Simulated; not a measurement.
# Formation energies of native defects in BaH₂

Native defects in BaH₂ (Pnma): an H vacancy (V_H(2)); a Ba vacancy (V_Ba); an H interstitial (H_i), placed in a void with 4 neighbours; an H vacancy (V_H(1)); a Ba interstitial (Ba_i), placed in a void with 4 neighbours. All were run with PBEsol. Each line is the lowest formation energy of one defect, its slope the charge, its dots the transition levels.

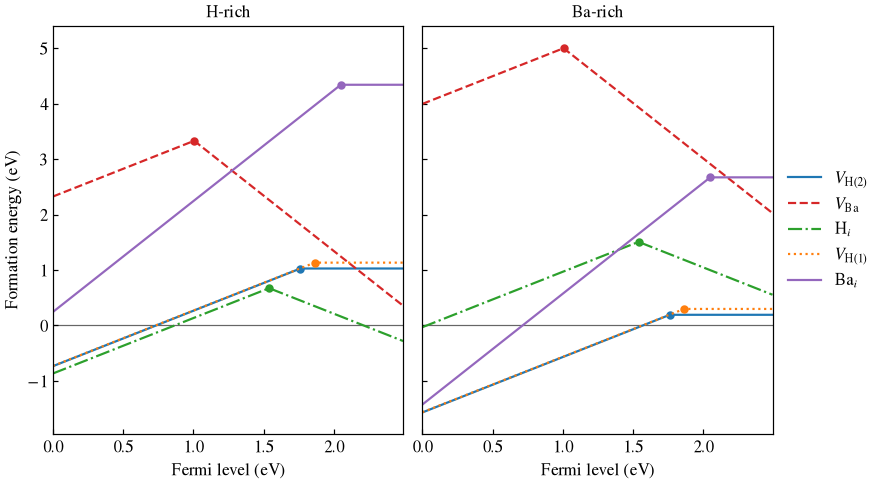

Under H-rich conditions the cheapest of these five at the valence edge is H_i (+1, −0.87 eV), and it stays so at the conduction edge (−1, −0.28 eV). Under Ba-rich conditions the cheapest of these five at the valence edge is V_H(2) (+1, −1.57 eV), and it stays so at the conduction edge (0, 0.19 eV). Antisites weren't run.

| defect | charge states | transition levels above the valence edge (eV) |
| --- | --- | --- |
| V_H(2) | +1 to 0 | +1/0 at 1.76 |
| V_Ba | +1 to −2 | +1/−2 at 1.01 |
| H_i | +1 to −1 | +1/−1 at 1.54 |
| V_H(1) | +1 to 0 | +1/0 at 1.86 |
| Ba_i | +2 to 0 | +2/0 at 2.05 |

Charged states carry finite-size corrections of up to 1.14 eV. Where a line runs below zero the crystal would take up the defect until the Fermi level has moved. The gap of 2.49 eV is that of PBEsol, which is as a rule too small; with a hybrid functional levels can move by several tenths of an eV too. Compounds other than the host aren't considered in these limits.

Values given without a source come from calculations.

Measured cost of this study's runs, whether or not they are used above, on shared hosts:

| run | level | formula | atoms | charge | k-mesh | cutoff | hardware | runs | wall time |
| --- | --- | --- | --- | --- | --- | --- | --- | --- | --- |
| relaxation of atoms | PBEsol | Ba32H63; BaH2; Ba31H64 | 24 to 95 | -2 to +1 | 1×1×1 to 2×1×2 | 420 eV | 4 threads of Arm Neoverse V2 | 6 | 6.7 s to 2.8 min each |
| relaxation of atoms | PBEsol, spin-polarised | Ba32H63; Ba31H64 | 95 | -1 to +1 | 1×1×1 | 420 eV | 4 threads of Arm Neoverse V2 | 6 | 2.9 to 28 min each |
| SCF and bands | PBEsol | BaH2 | 12 | 0 | 4×7×4 | 420 eV | 4 threads of Arm Neoverse V2 | 4 | 42 to 58 s each |
| SCF, from a saved state | PBEsol | Ba32H63; Ba31H64 | 95 | -2 to +1 | 2×2×2 | 420 eV | 4 threads of Arm Neoverse V2 | 8 | 2 to 3.2 min each |
| SCF, from a saved state | PBEsol, spin-polarised | Ba32H63 | 95 | 0 | 2×2×2 | 420 eV | 4 threads of Arm Neoverse V2 | 3 | 6.4 to 7.5 min each |
| SCF and fields at the nuclei, from a saved state | PBEsol, spin-polarised | Ba32H63; Ba31H64 | 95 | -1 to +1 | 2×2×2 | 420 eV | 4 threads of Arm Neoverse V2 | 6 | 5.8 to 7.7 min each |
| SCF | PBEsol | BaH2 | 24 | 0 | 4×2×4 | 420 eV | 4 threads of Arm Neoverse V2 | 2 | 11 to 16 s each |
| place-levels (post-processing) | PBEsol | Ba32H63; Ba31H64 | 95 | 0 | – | – | 4 threads of Arm Neoverse V2 | 2 | 0.48 to 0.72 s each |
| SCF | PBEsol | BaH2 | 12 to 96 | 0 | 1×1×1 to 4×7×4 | 420 eV | 4 threads of Intel Xeon 6975P-C (Granite Rapids) | 3 | 1.7 to 6.1 s each |
| relaxation of atoms | PBEsol | BaH2; Ba32H65 | 24 to 97 | -1 to +1 | 1×1×1 to 2×1×2 | 420 eV | 4 threads of Intel Xeon 6975P-C (Granite Rapids) | 5 | 3.9 s to 3.5 min each |
| relaxation of atoms | PBEsol, spin-polarised | Ba32H65 | 97 | 0 | 1×1×1 | 420 eV | 4 threads of Intel Xeon 6975P-C (Granite Rapids) | 1 | 2.7 min |
| SCF and bands | PBEsol | BaH2 | 12 | 0 | 4×7×4 | 420 eV | 4 threads of Intel Xeon 6975P-C (Granite Rapids) | 2 | 21 to 22 s each |
| SCF, from a saved state | PBEsol | Ba32H65 | 97 | -1 to +1 | 2×2×2 | 420 eV | 4 threads of Intel Xeon 6975P-C (Granite Rapids) | 2 | 59 to 61 s each |
| SCF, from a saved state | PBEsol, spin-polarised | Ba32H65 | 97 | 0 | 2×2×2 | 420 eV | 4 threads of Intel Xeon 6975P-C (Granite Rapids) | 2 | 2.8 to 2.9 min each |
| SCF and fields at the nuclei, from a saved state | PBEsol, spin-polarised | Ba32H65 | 97 | 0 | 2×2×2 | 420 eV | 4 threads of Intel Xeon 6975P-C (Granite Rapids) | 1 | 2.8 min |
| place-levels (post-processing) | PBEsol | Ba32H65 | 97 | 0 | – | – | 4 threads of Intel Xeon 6975P-C (Granite Rapids) | 1 | 0.28 s |
| relaxation of atoms | PBEsol | Ba32H63; BaH2; Ba33H64 | 24 to 97 | -1 to +2 | 1×1×1 to 2×1×2 | 420 eV | 4 threads of Arm Neoverse V1 | 6 | 7.1 s to 11 min each |
| relaxation of atoms | PBEsol, spin-polarised | Ba32H63; Ba33H64 | 95 to 97 | -1 to +1 | 1×1×1 | 420 eV | 4 threads of Arm Neoverse V1 | 5 | 3.7 to 17 min each |
| SCF and bands | PBEsol | BaH2 | 12 | 0 | 4×7×4 | 420 eV | 4 threads of Arm Neoverse V1 | 4 | 49 to 56 s each |
| SCF, from a saved state | PBEsol | Ba32H63; Ba33H64 | 95 to 97 | -1 to +2 | 2×2×2 | 420 eV | 4 threads of Arm Neoverse V1 | 7 | 2.4 to 3.5 min each |
| SCF, from a saved state | PBEsol, spin-polarised | Ba32H63 | 95 | 0 | 2×2×2 | 420 eV | 4 threads of Arm Neoverse V1 | 3 | 8.6 to 8.9 min each |
| SCF and fields at the nuclei, from a saved state | PBEsol, spin-polarised | Ba32H63; Ba33H64 | 95 to 97 | -1 to +1 | 2×2×2 | 420 eV | 4 threads of Arm Neoverse V1 | 5 | 6.1 to 11 min each |
| SCF | PBEsol | BaH2 | 24 | 0 | 4×2×4 | 420 eV | 4 threads of Arm Neoverse V1 | 2 | 14 to 15 s each |
| place-levels (post-processing) | PBEsol | Ba32H63; Ba33H64 | 95 to 97 | 0 | – | – | 4 threads of Arm Neoverse V1 | 2 | 0.57 to 0.64 s each |

Each time is that of one step. Some steps read the files of earlier runs, which need not all be listed here.
